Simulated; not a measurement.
# Simulated emission lines of ZnO

Zincite (ZnO), hexagonal, space group P6₃mc (No. 186), with a = 3.249 Å and c = 5.206 Å. Computed with PBEsol+U (a plane-wave cutoff of 420 eV and 12 × 12 × 6 k-points); the density of states was taken on 18 × 18 × 10 k-points. An effective U acts on Zn d (6 eV). Each emission line was made from the density of states around the emitting atom, broadened by 0.3 eV (Gaussian, full width), by the core hole's lifetime and by 0.05 eV more for each eV of depth, for the lifetime of the hole that is left in the band, without transition matrix elements; energies count from the valence-band top, not from the core level.

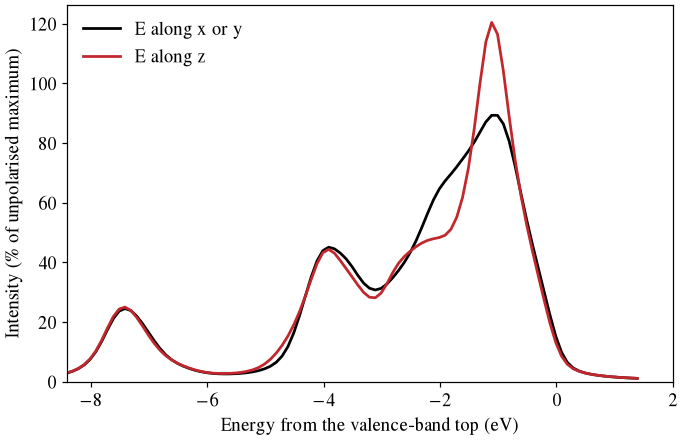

Peaks of over 60 % of a curve's maximum lie at −1.1 eV with E along x or y; −1.1 eV with E along z. The O K line shows p states of O, and light polarised along an axis picks the p orbitals that point along it. The difference between the curves is the anisotropy of these orbitals in the crystal.

The run (SCF and DOS, PBEsol+U, ZnO, 4 atoms, k-mesh 12×12×6, cutoff 420 eV, dense mesh 18×18×10) took 11 s on 4 threads of AMD EPYC 7R43 (Zen 3), shared host.
